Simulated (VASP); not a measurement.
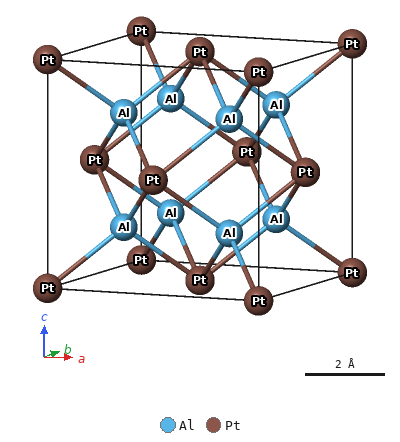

The structure (ball-and-stick view of the cell of the calculation, seen slightly off an axis). Near neighbours in the crystal (not all of them lie inside the picture): Al has 4 Pt at 2.56 Å; Pt has 8 Al at 2.56 Å.

## Run report: Al₂Pt, core levels calculation (part 1 of 2)

The run: core levels calculation of Al₂Pt (12 atoms in the cell). Method and program: Kohn-Sham DFT of a periodic cell, PBEsol, VASP PAW PBE potentials, recommended, no spin polarisation (VASP 6.6.1).

The structure derives from an entry of the Crystallography Open Database.

**OSZICAR**
```
N       E                     dE             d eps       ncg     rms          rms(c)
DAV:   1     0.252696016881E+03    0.25270E+03   -0.27250E+04   780   0.143E+03
DAV:   2    -0.585143342091E+02   -0.31121E+03   -0.29412E+03   921   0.244E+02
DAV:   3    -0.734780207769E+02   -0.14964E+02   -0.14535E+02   946   0.473E+01
DAV:   4    -0.737335409489E+02   -0.25552E+00   -0.25525E+00   885   0.694E+00
DAV:   5    -0.737387629874E+02   -0.52220E-02   -0.52206E-02   900   0.105E+00    0.177E+01
DAV:   6    -0.716551852517E+02    0.20836E+01   -0.14683E+01   907   0.197E+01    0.437E+00
DAV:   7    -0.712927654423E+02    0.36242E+00   -0.13516E+00   878   0.605E+00    0.331E+00
DAV:   8    -0.711556166887E+02    0.13715E+00   -0.14172E-01   892   0.215E+00    0.583E-01
DAV:   9    -0.711527550705E+02    0.28616E-02   -0.20440E-02   910   0.754E-01    0.319E-01
DAV:  10    -0.711527173581E+02    0.37712E-04   -0.27304E-03   892   0.272E-01    0.496E-02
DAV:  11    -0.711527006163E+02    0.16742E-04   -0.16213E-04   878   0.776E-02    0.167E-02
DAV:  12    -0.711527035053E+02   -0.28890E-05   -0.18170E-05   915   0.187E-02    0.796E-03
DAV:  13    -0.711527012053E+02    0.23001E-05   -0.20914E-05   900   0.234E-02    0.351E-03
DAV:  14    -0.711527010725E+02    0.13276E-06   -0.78575E-07   579   0.522E-03
   1 F= -.71152701E+02 E0= -.71154267E+02  d E =0.469719E-02
```

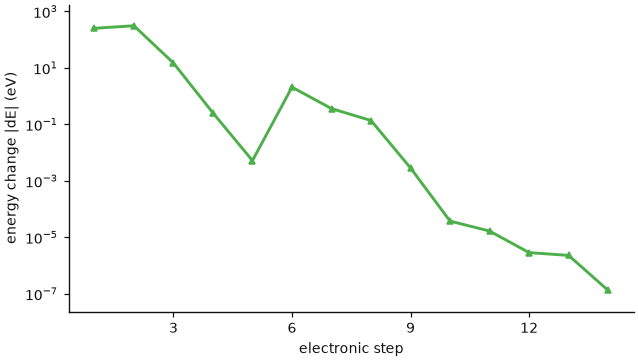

Convergence of the self-consistent field: energy change |dE| against the electronic step. It takes 14 electronic steps. The density is held fixed in the first few steps, and dE rises again when its update begins.

**Parts of OUTCAR**
```
PREC = Accurate
   ENCUT = 520
   EDIFF = 1E-6
   ISMEAR = 1
   LREAL = False
   LASPH = True
   NELM = 100
   ISIF = 2
   GGA = PS

 ion  position               nearest neighbor table
   1  0.250  0.250  0.250-   9 2.56  10 2.56  11 2.56  12 2.56   7 2.96   8 2.96   6 2.96   6 2.96
                             7 2.96   8 2.96
   2  0.750  0.750  0.250-   9 2.56  10 2.56  11 2.56  12 2.56   7 2.96   8 2.96   5 2.96   5 2.96
                             8 2.96   7 2.96
   3  0.750  0.250  0.750-   9 2.56  10 2.56  11 2.56  12 2.56   6 2.96   8 2.96   5 2.96   8 2.96
                             5 2.96   6 2.96
   4  0.250  0.750  0.750-   9 2.56  10 2.56  11 2.56  12 2.56   6 2.96   7 2.96   5 2.96   7 2.96
                             6 2.96   5 2.96
   5  0.750  0.750  0.750-   9 2.56  10 2.56  11 2.56  12 2.56   3 2.96   4 2.96   2 2.96   2 2.96
                             3 2.96   4 2.96
   6  0.250  0.250  0.750-   9 2.56  10 2.56  11 2.56  12 2.56   3 2.96   4 2.96   1 2.96   1 2.96
                             4 2.96   3 2.96
   7  0.250  0.750  0.250-   9 2.56  10 2.56  11 2.56  12 2.56   2 2.96   4 2.96   1 2.96   4 2.96
                             1 2.96   2 2.96
   8  0.750  0.250  0.250-   9 2.56  10 2.56  11 2.56  12 2.56   2 2.96   3 2.96   1 2.96   3 2.96
                             2 2.96   1 2.96
   9  0.000  0.000  0.000-   1 2.56   2 2.56   3 2.56   4 2.56   5 2.56   6 2.56   7 2.56   8 2.56

  10  0.500  0.500  0.000-   1 2.56   2 2.56   3 2.56   4 2.56   5 2.56   6 2.56   7 2.56   8 2.56

  11  0.500  0.000  0.500-   1 2.56   2 2.56   3 2.56   4 2.56   5 2.56   6 2.56   7 2.56   8 2.56

  12  0.000  0.500  0.500-   1 2.56   2 2.56   3 2.56   4 2.56   5 2.56   6 2.56   7 2.56   8 2.56

  LATTYP: Found a simple cubic cell.
 ALAT       =     5.9100000000

  Lattice vectors:

 A1 = (   5.9100000000,   0.0000000000,   0.0000000000)
 A2 = (   0.0000000000,   5.9100000000,   0.0000000000)
 A3 = (   0.0000000000,   0.0000000000,   5.9100000000)

Analysis of symmetry for initial positions (statically):
=====================================================================
 Subroutine PRICEL returns following result:

  LATTYP: Found a face centered cubic cell.
 ALAT       =     5.9100000000

  Lattice vectors:

 A1 = (   2.9550000000,  -2.9550000000,   0.0000000000)
 A2 = (   2.9550000000,   0.0000000000,   2.9550000000)
 A3 = (   0.0000000000,  -2.9550000000,   2.9550000000)

   4 primitive cells build up your supercell.

 Routine SETGRP: Setting up the symmetry group for a
 simple cubic supercell.

 Subroutine GETGRP returns: Found 48 space group operations
 (whereof 48 operations were pure point group operations)
 out of a pool of 48 trial point group operations.

The static configuration has the point symmetry O_h .

Analysis of symmetry for dynamics (positions and initial velocities):
=====================================================================
 Subroutine PRICEL returns following result:

  LATTYP: Found a face centered cubic cell.
 ALAT       =     5.9100000000

  Lattice vectors:

 A1 = (   2.9550000000,  -2.9550000000,   0.0000000000)
 A2 = (   2.9550000000,   0.0000000000,   2.9550000000)
 A3 = (   0.0000000000,  -2.9550000000,   2.9550000000)

   4 primitive cells build up your supercell.

 Routine SETGRP: Setting up the symmetry group for a
 simple cubic supercell.

 Subroutine GETGRP returns: Found 48 space group operations
 (whereof 48 operations were pure point group operations)
 out of a pool of 48 trial point group operations.

The dynamic configuration has the point symmetry O_h .

 Subroutine INISYM returns: Found 48 space group operations
 (whereof 48 operations are pure point group operations),
 and found     4 'primitive' translations

----------------------------------------------------------------------------------------

                                     Primitive cell

  volume of cell :      51.6063

  direct lattice vectors                    reciprocal lattice vectors
     2.955000000 -2.955000000  0.000000000     0.169204738 -0.169204738 -0.169204738
     2.955000000  0.000000000  2.955000000     0.169204738  0.169204738  0.169204738
     0.000000000 -2.955000000  2.955000000    -0.169204738 -0.169204738  0.169204738

  length of vectors
     4.179001077  4.179001077  4.179001077     0.293071203  0.293071203  0.293071203

  position of ions in fractional coordinates (direct lattice)
     0.750000000  0.750000000  0.750000000
     0.250000000  0.250000000  0.250000000
     0.000000000  0.000000000  0.000000000

  ion indices of the primitive-cell ions
   primitive index   ion index
                 1           1
                 2           7
                 3           9

----------------------------------------------------------------------------------------

 KPOINTS: regular mesh

Automatic generation of k-mesh.
 Grid dimensions read from file:
 generate k-points for:    5    5    5

 Generating k-lattice:

  Cartesian coordinates                     Fractional coordinates (reciprocal lattice)
     0.033840948  0.000000000  0.000000000     0.200000000  0.000000000  0.000000000
     0.000000000  0.033840948  0.000000000     0.000000000  0.200000000  0.000000000
     0.000000000  0.000000000  0.033840948     0.000000000  0.000000000  0.200000000

  Length of vectors
     0.033840948  0.033840948  0.033840948

  Shift w.r.t. Gamma in fractional coordinates (k-lattice)
     0.000000000  0.000000000  0.000000000

 Subroutine IBZKPT returns following result:
 ===========================================

 Found     10 irreducible k-points:

 Following reciprocal coordinates:
            Coordinates               Weight
  0.000000  0.000000  0.000000      1.000000
  0.200000  0.000000  0.000000      6.000000
  0.400000  0.000000  0.000000      6.000000
  0.200000  0.200000  0.000000     12.000000
  0.400000  0.200000  0.000000     24.000000
  0.400000  0.400000  0.000000     12.000000
  0.200000  0.200000  0.200000      8.000000
  0.400000  0.200000  0.200000     24.000000
  0.400000  0.400000  0.200000     24.000000
  0.400000  0.400000  0.400000      8.000000
   k-points           NKPTS =     10   k-points in BZ     NKDIM =     10   number of bands    NBANDS=     39
   number of dos      NEDOS =    301   number of ions     NIONS =     12
   total plane-waves  NPLWV = 110592
   dimension x,y,z NGX =    48 NGY =   48 NGZ =   48
   dimension x,y,z NGXF=    96 NGYF=   96 NGZF=   96
   ions per type =               8   4
   NGX,Y,Z   is equivalent  to a cutoff of  13.50, 13.50, 13.50 a.u.
   NGXF,Y,Z  is equivalent  to a cutoff of  27.00, 27.00, 27.00 a.u.
 SYSTEM =  unknown system
   PREC   = accura    normal or accurate (medium, high low for compatibility)
   ISTART =      0    job   : 0-new  1-cont  2-samecut
   ICHARG =      2    charge: 1-file 2-atom 10-const
   ISPIN  =      1    spin polarized calculation?
   LNONCOLLINEAR =      F non collinear calculations
   LSORBIT =      F    spin-orbit coupling
   LASPH  =      T    aspherical Exc in radial PAW
   ENCUT  =  520.0 eV  38.22 Ry    6.18 a.u.  10.99 10.99 10.99*2*pi/ulx,y,z
   NELM   =    100;   NELMIN=  2; NELMDL= -5     # of ELM steps
   EDIFF  = 0.1E-05   stopping-criterion for ELM
   LREAL  =      F    real-space projection
   EDIFFG = 0.1E-04   stopping-criterion for IOM
   NSW    =      0    number of steps for IOM
   IBRION =     -1    ionic relax: 0-MD 1-quasi-New 2-CG
   NFREE  =      0    steps in history (QN), initial steepest desc. (CG)
   ISIF   =      2    stress and relaxation
   ISYM   =      2    0-nonsym 1-usesym 2-fastsym
   POTIM  = 0.5000    time-step for ionic-motion
   TEBEG  =    0.0;   TEEND  =   0.0 temperature during run
   PSTRESS=    0.0 pullay stress
   NELECT =      64.0000    total number of electrons
   NUPDOWN=      -1.0000    fix difference up-down
   EMIN   =  10.00;   EMAX   =-10.00  energy-range for DOS
   EFERMI =   0.00;   METHOD = LEGACY
   ISMEAR =     1;   SIGMA  =   0.10  broadening in eV -4-tet -1-fermi 0-gaus
   EFERMI_NEDOS =   21; number of points for ismear=-14 and -15
   IALGO  =     38    algorithm
   IMIX   =      4    mixing-type and parameters
     AMIX     =   0.40;   BMIX     =  1.00
     AMIX_MAG =   1.60;   BMIX_MAG =  1.00
  volume/ion in A,a.u.               =      17.20       116.09
  Fermi-wavevector in a.u.,A,eV,Ry     =   1.108019  2.093853 16.703966  1.227707
  Thomas-Fermi vector in A             =   2.244541
   LORBIT       =      0    0 simple, 1 ext, 2 COOP (PROOUT), +10 PAW based schemes
   GGA     = PS    functional components
   LHFCALC =     F    Hartree Fock is set to
   AEXX    =    0.0000 exact exchange contribution
   IVDW    =     0    specifies the selected vdW correction
   LEPSILON=     F    determine dielectric tensor
   LRPA    =     F    only Hartree local field effects (RPA)
 non-spin polarized calculation
 Methfessel and Paxton  Order N= 1 SIGMA  =   0.10
  energy-cutoff  :      520.00
  volume of cell :      206.43
 maximum number of plane-waves:      5595
 NGX is ok and might be reduce to    48
   NGX = 21   NGY = 21   NGZ = 21

 number of electron      63.9999991 magnetization

 Free energy of the ion-electron system (eV)
  ---------------------------------------------------
  ext. energy  EPLUGINS =         0.00000000
  ---------------------------------------------------
  free energy    TOTEN  =       -71.15270107 eV

  energy without entropy =      -71.15739827  energy(sigma->0) =      -71.15426680

 the core state eigenenergies are
   1-  1s  -1498.0781  2s    -95.2909  2p    -56.7502
   2-  1s  -1498.0781  2s    -95.2909  2p    -56.7502
   3-  1s  -1498.0781  2s    -95.2909  2p    -56.7502
   4-  1s  -1498.0781  2s    -95.2909  2p    -56.7502
   5-  1s  -1498.0781  2s    -95.2909  2p    -56.7502
   6-  1s  -1498.0781  2s    -95.2909  2p    -56.7502
   7-  1s  -1498.0781  2s    -95.2909  2p    -56.7502
   8-  1s  -1498.0781  2s    -95.2909  2p    -56.7502
   9-  1s -78390.8404  2s -13760.5432  2p -11920.8104  3s  -3224.4068  3p  -2688.9074
       3d  -2109.2822  4s   -684.7252  4p   -509.1711  4d   -296.2485  4f    -59.6627
       5s    -91.1703  5p    -45.2984
  10-  1s -78390.8404  2s -13760.5432  2p -11920.8104  3s  -3224.4068  3p  -2688.9074
       3d  -2109.2822  4s   -684.7252  4p   -509.1711  4d   -296.2485  4f    -59.6627
       5s    -91.1703  5p    -45.2984
  11-  1s -78390.8404  2s -13760.5432  2p -11920.8104  3s  -3224.4068  3p  -2688.9074
       3d  -2109.2822  4s   -684.7252  4p   -509.1711  4d   -296.2485  4f    -59.6627
       5s    -91.1703  5p    -45.2984
  12-  1s -78390.8404  2s -13760.5432  2p -11920.8104  3s  -3224.4068  3p  -2688.9074
       3d  -2109.2822  4s   -684.7252  4p   -509.1711  4d   -296.2485  4f    -59.6627
       5s    -91.1703  5p    -45.2984

 E-fermi :   7.6940     XC(G=0): -10.8131     alpha+bet :-14.3680

 val. band max:        7.6603107038   @ k =   0.4000   0.0000   0.0000
 cond. band min:       7.8648623353   @ k =   0.2000   0.2000   0.2000
 fundamental gap:      0.2045516315
 Fermi energy:         7.6940128462
```

Run time: the VASP run behind this (12 atoms in its input) took 40 s on 4 MPI ranks of Intel Xeon Platinum 8259CL (Skylake/Cascade Lake). Command: `mpirun -np 4 vasp_std > vasp.out`. The host was shared with other jobs, which can slow a run.
